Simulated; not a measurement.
# Lattice vibrations of Ca along high-symmetry lines

Calcium (Ca) in the cubic space group Fm3̄m; a = 5.342 Å. The plot shows phonons computed with LDA by density-functional perturbation theory on 4 × 4 × 4 wavevectors.

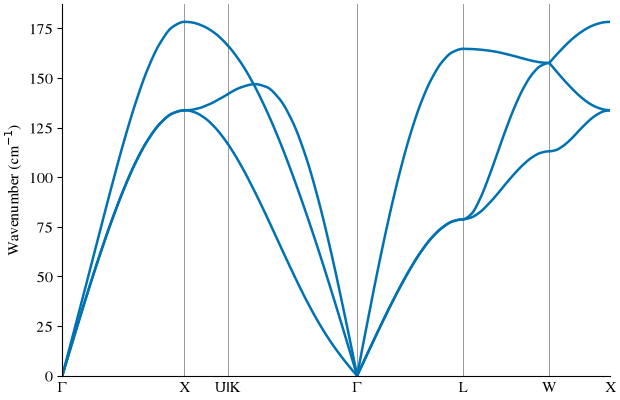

One atom in the primitive cell leaves just the three acoustic branches. On the lines shown the spectrum ends at 178 cm⁻¹, at X. Along Γ–X, for example, the two lowest branches coincide: they are the transverse acoustic pair, which reaches 134 cm⁻¹ at X. The slopes of the acoustic branches next to Γ give speeds of sound towards X of 3.3 km/s for the two transverse waves and 3.7 km/s for the longitudinal one.

```
point  frequencies (cm⁻¹)
    Γ            0.0 (3×)
    X       134 (2×), 178
 U, K       117, 142, 166
    L      78.8 (2×), 165
    W       113, 158 (2×)
```

The run (DFPT phonons, LDA, Ca, 1 atom, k-mesh 12×12×12, cutoff 816.3 eV, q-mesh 4×4×4) took 79 s on 4 threads of Intel Xeon at 2.70GHz, shared host.
